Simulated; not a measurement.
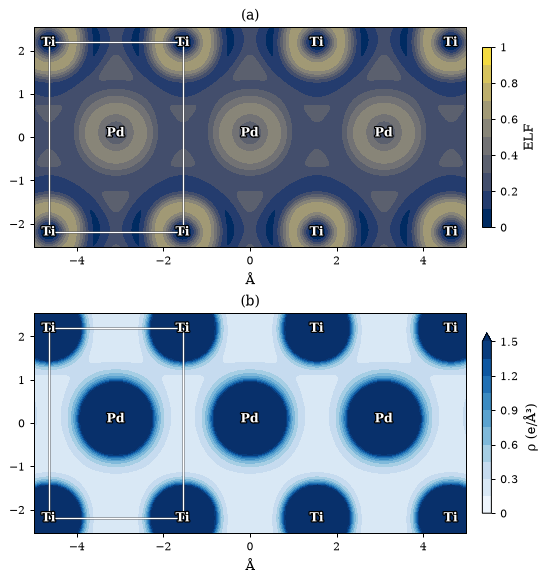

*TiPd. (a) ELF; (b) valence pseudo-density on the (011̄) plane of the conventional cell.*

Space group P4mm; changed on purpose from its base cell (mode 5 frozen in at -0.099 Å, equal normal strain along x, y and z -0.0250); not relaxed (largest force 0.7 eV/Å); computed pressure about 15 GPa in this cell; computed without spin polarisation.

Theory: DFT PBE, scalar-relativistic, plane waves, PAW.

The density is the valence pseudo-density of a PAW calculation; it isn't the true density close to the nuclei.

Question: What does the map show?

Answer: The section cuts through Ti and Pd sites. Ti–Pd (2.60 Å): ρ is about 0.35 e/Å³ halfway; the ELF is about 0.25 at the midpoint: no shared electron pair shows on this line. Ti–Pd (2.76 Å): ρ is about 0.26 e/Å³ halfway; the ELF is about 0.25 at the midpoint; no localised pair shows between them. Between the atoms the lowest density in this plane is 0.16 e/Å³. The features right at Ti and Pd lie inside the PAW spheres, where the map follows smoothed inner orbitals and isn't to be read closely.

Question: Does the calculation make it a metal, or give it a gap?

Answer: It is metallic or semimetallic at this level of theory: no gap opens.

Run time: the PBE single point behind this (2 atoms in its input) took 40 s on one thread of Arm Neoverse N1, with a peak memory of 0.48 GiB. The command was `dft run input.yaml --threads 1 --pin off --max-ram 2048MiB --backend cpu --events-out ev --progress --plain --runs-dir out`. The host was shared, and the program was a development build.
